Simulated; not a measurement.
## Single-point calculation, with input and output: GaP

- system: GaP (P6₃mc, 4 atoms in the cell)
- method: DFT PBEsol, scalar-relativistic, plane waves, PAW, no spin polarisation

The structure derives from a Materials Project entry. It belongs to a series of runs on one base structure; here: the second end member. Figures and captions count atoms from 1; the log counts them from 0 in places.

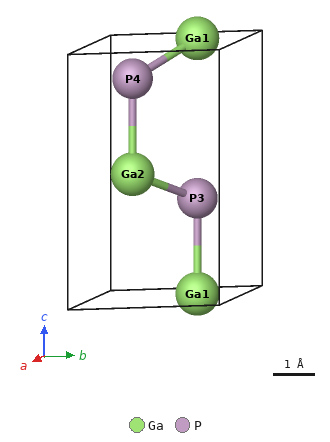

*The input geometry (ball-and-stick view of the cell of the calculation, seen slightly off an axis; atoms are numbered from 1 in the order of the input).*

Near neighbours in the crystal (not all of them lie inside the picture): Ga has 4 P at 2.35 to 2.37 Å; P has 4 Ga at 2.35 to 2.37 Å.

### The input
```yaml
crystal:
  lattice:
    - [3.8368300053, 0.0, 0.0]
    - [-1.9184150027, 3.3227922546, 0.0]
    - [0.0, 0.0, 6.3253420587]
  atoms:
    - { symbol: Ga, position: [0.3333333333, 0.6666666667, 0.9999931744] }
    - { symbol: Ga, position: [0.6666666667, 0.3333333333, 0.4999931744] }
    - { symbol: P, position: [0.3333333333, 0.6666666667, 0.3740068256] }
    - { symbol: P, position: [0.6666666667, 0.3333333333, 0.8740068256] }
basis:
  ecutwfc: 420
kpoints:
  mp_grid: { grid: [6, 6, 4] }
hamiltonian:
  xc: pbesol
scf:
  occupations: { method: gaussian, width: 0.1 }
output:
  forces: true
  stress: true
  eigenvalues: true
```

Run on 2 threads of Arm Neoverse V2, 24 GiB of memory available, shared host.

Launch command:
```bash
dft run input.yaml --threads 2 --pin off --max-ram 5120MiB --backend cpu --events-out ev --progress --plain --runs-dir out
```

### What the program printed
```
Engine: dft, aarch64-unknown-linux-gnu
Pseudopotentials: kind: paw
Pseudopotential: Ga, paw, valence charge 13, recommended cutoff 420 eV (normal), Ga.paw
Pseudopotential: P, paw, valence charge 5, recommended cutoff 420 eV (normal), P.paw
Functional definition: PBEsol
  exchange = pbesol_x
  correlation = pbesol_c
Crystal: 4 atoms, lattice volume = 80.642 Å³
Basis set: ecut = 420 eV, 1581 PW (Γ), exchange–correlation on 54×54×90 points (8 copies of the dense FFT grid, shifted against one another)
Bands: 22, of which v1, the nominal top of the filled ones, is band 18 counted from 1 (17 counted from 0)
Symmetry: 12 space group operations
Space group: P63mc (ITA 186), of the structure as read, at distance tolerance 4.3e-5 Å
k-points: 21 of 144 (time reversal used)
Non-local potential: Ga, projectors of the file, l = 0: 2, l = 1: 2, l = 2: 3, l = 3: 1
Non-local potential: P, projectors of the file, l = 0: 2, l = 1: 2, l = 2: 2
PAW form: soft (Blöchl's): semilocal exchange-correlation on the pseudo side does not see the compensation charge
PAW frozen core: Ga, regenerated for the run's functional, and the local potential with it (the file was generated under x = pbe(κ = 0.804, μ = 0.2195149727645171), c = pbe(β = 0.06672455060314922))
PAW frozen core: P, regenerated for the run's functional, and the local potential with it (the file was generated under x = pbe(κ = 0.804, μ = 0.2195149727645171), c = pbe(β = 0.06672455060314922))
PAW one-centre angular grid: Ga, 590 points (default); XC on 64 Gauss nodes
PAW one-centre angular grid: P, 110 points (default); XC on 64 Gauss nodes
Initial density: superposition of atomic densities (neutral atoms: chi_scale 0, normalization atom), corrected by the library's trained network
Initial wavefunctions: pseudopotential atomic-orbital guess
Functional: x = pbesol(κ = 0.804, μ = 0.12345679012345678), c = pbesol(β = 0.046)
SCF iter   1: F=—  HF=-8968.074016 eV  |F-HF|=—  |Δ(HF+E_count)|=         —  Δρ=4.28e-3  dr2=2.34e-2  ethr=1.77e-3  ⟨swp⟩=6.2  Hψ=2316  notcnv=0
preconditioner: auto → Resta (q_TF=auto, 2.385 Å⁻¹)  ε∞=4.2  [insulator: Δε(μ)=1.237 eV  Ē_g=13.853 eV  σ=0.100 eV  W_gap=1.00  n_scr=22 (ndim 8)  ℏωp=24.8 eV  f_vac=0.021  D(μ)=0.00/eV (n_scr^D=0)  ε∞_Penn≈4.2]
SCF iter   2: F=—  HF=-8968.064178 eV  |F-HF|=—  |Δ(HF+E_count)|=   9.84e-3  Δρ=2.03e-3  dr2=4.51e-3  ethr=6.51e-5  ⟨swp⟩=2.0  Hψ=735  notcnv=0
SCF iter   3: F=—  HF=-8968.063282 eV  |F-HF|=—  |Δ(HF+E_count)|=   8.95e-4  Δρ=7.17e-4  dr2=3.33e-4  ethr=1.25e-5  ⟨swp⟩=2.0  Hψ=844  notcnv=0
SCF iter   4: F=—  HF=-8968.063100 eV  |F-HF|=—  |Δ(HF+E_count)|=   1.82e-4  Δρ=2.79e-4  dr2=1.04e-4  ethr=9.24e-7  ⟨swp⟩=2.0  Hψ=840  notcnv=0
SCF iter   5: F=—  HF=-8968.063129 eV  |F-HF|=—  |Δ(HF+E_count)|=   2.92e-5  Δρ=9.44e-5  dr2=1.18e-5  ethr=2.89e-7  ⟨swp⟩=2.4  Hψ=612  notcnv=0
SCF iter   6: F=—  HF=-8968.063141 eV  |F-HF|=—  |Δ(HF+E_count)|=   1.21e-5  Δρ=1.85e-5  dr2=3.35e-7  ethr=3.26e-8  ⟨swp⟩=2.0  Hψ=845  notcnv=0
SCF iter   7: F=-8968.063142 eV  HF=-8968.063142 eV  |F-HF|=1.36e-8  |Δ(HF+E_count)|=   6.47e-7  Δρ=2.95e-6  dr2=8.20e-9  ethr=2.78e-10  ⟨swp⟩=7.6  Hψ=2164  notcnv=0
SCF 1 converged in 7 iterations: F = -8968.063142 eV  dr2 = 8.20e-9
  greatest PAW one-centre occupation: 0.994 electrons in one spin orbital (limit 2), on the Ga atom at site 1 (counted from 0), in its partial waves of l = 2
```

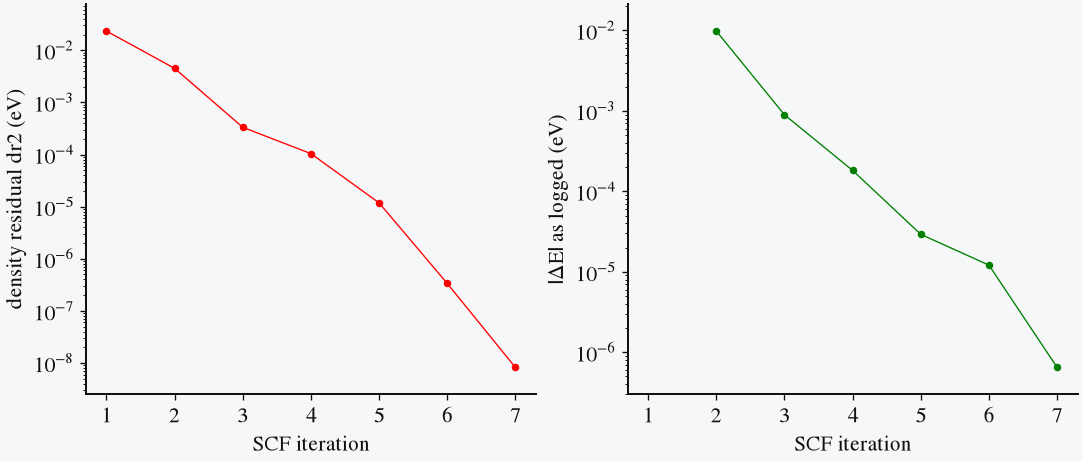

*Convergence of the self-consistent field: density residual dr2 and size of the energy change against the SCF iteration.*

The residual falls at every step.

```
SCF converged after 7 iterations
Free energy (F): -8968.063142 eV
Harris-Foulkes:  -8968.063142 eV  (|F-HF|=1.36e-8)
Internal energy: -8968.063142 eV  (E = F + TS)
E sigma→0 (E₀):  -8968.063142 eV
Fermi energy:    7.791172 eV
--- Per-component energies (eV) ---
  E_band       = -119.228306
  E_kinetic    = 372.523398
  E_local      = -4403.346383  (includes V_loc(G=0)·N_el)
  E_nonlocal   = 920.312899
  E_hartree    = 2033.749826
  E_xc         = -259.417683
  E_vxc        = -238.127068  (∫ρ·V_xc dr)
  E_paw        = -5007.496543  (= ΣΔE_a)
  E_vpaw       = -838.092409  (= ΣTr[D̂ρ^β])
  E_aug_tail   = -0.000215  (compensation charges beyond the density's cutoff)
  E_ewald      = -2626.206590
  E_core_change = 1.818148  (= ΣΔE_core)
  E_smearing   = -0.000000  (= −TS)
  E_closure    = -0.000000  (closes the sum)
  Σ components = -8968.063142   (vs F -8968.063142, Δ=0.00e0)
--- Forces (eV/Å), atoms counted from 1 ---
  atom   1  Ga     0.00000000     0.00000000     0.00863815
  atom   2  Ga    -0.00000000    -0.00000000     0.00863815
  atom   3  P      0.00000000     0.00000000    -0.00863691
  atom   4  P     -0.00000000    -0.00000000    -0.00863691
  max |Σ_I F_I| component: 2.48e-6 eV/Å
--- Stress (GPa, compression-positive) ---
       -0.165897       0.000000      -0.000000
        0.000000      -0.165897      -0.000000
       -0.000000      -0.000000      -0.388929
  P = ⅓ Tr σ = -0.2402 GPa (-2.402 kbar)
--- Band table (eV; the first three rows and the last of 21) ---
  k-point 0: bands = ["-7.6046", "-7.5210", "-7.5158", "-7.5158", "-7.5012", "-7.5012", "-7.4297", "-7.4297", "-7.4090", "-7.4090", "-5.5141", "-3.4297", "0.3157", "5.8864", "5.8864", "6.9647", "7.1489", "7.1489", "8.4281", "8.9382", "10.7207", "10.7207"]
  k-point 1: bands = ["-7.5931", "-7.5343", "-7.5142", "-7.5142", "-7.5038", "-7.5038", "-7.4262", "-7.4262", "-7.4116", "-7.4116", "-5.3120", "-3.9288", "1.1876", "5.3205", "6.0350", "6.0350", "6.9136", "6.9136", "8.6308", "9.8031", "10.9333", "10.9333"]
  k-point 2: bands = ["-7.5646", "-7.5646", "-7.5095", "-7.5095", "-7.5095", "-7.5095", "-7.4184", "-7.4184", "-7.4184", "-7.4184", "-4.7367", "-4.7367", "3.0802", "3.0802", "6.4337", "6.4337", "6.4337", "6.4337", "9.2098", "9.2099", "11.4910", "11.4910"]
  k-point 20: bands = ["-7.6152", "-7.6152", "-7.4809", "-7.4809", "-7.4771", "-7.4771", "-7.4235", "-7.4235", "-7.4215", "-7.4215", "-2.6743", "-2.6743", "0.3807", "0.3807", "3.1028", "3.1028", "5.3794", "5.3794", "9.5352", "9.5352", "11.8333", "11.8333"]
```

### Key numbers

- outcome: converged
- space group (tolerance 0.01 Å): P6₃mc (186)
- electrons treated: 36
- free energy: −8968.0631 eV
- Fermi energy: 7.791 eV
- gap on the k-point mesh: 1.28 eV
- pressure: −0.24 GPa
- largest force (length of the vector): 0.009 eV/Å
- wall time: 1.6 s (CPU time 3 s)
- peak memory: 0.31 GiB
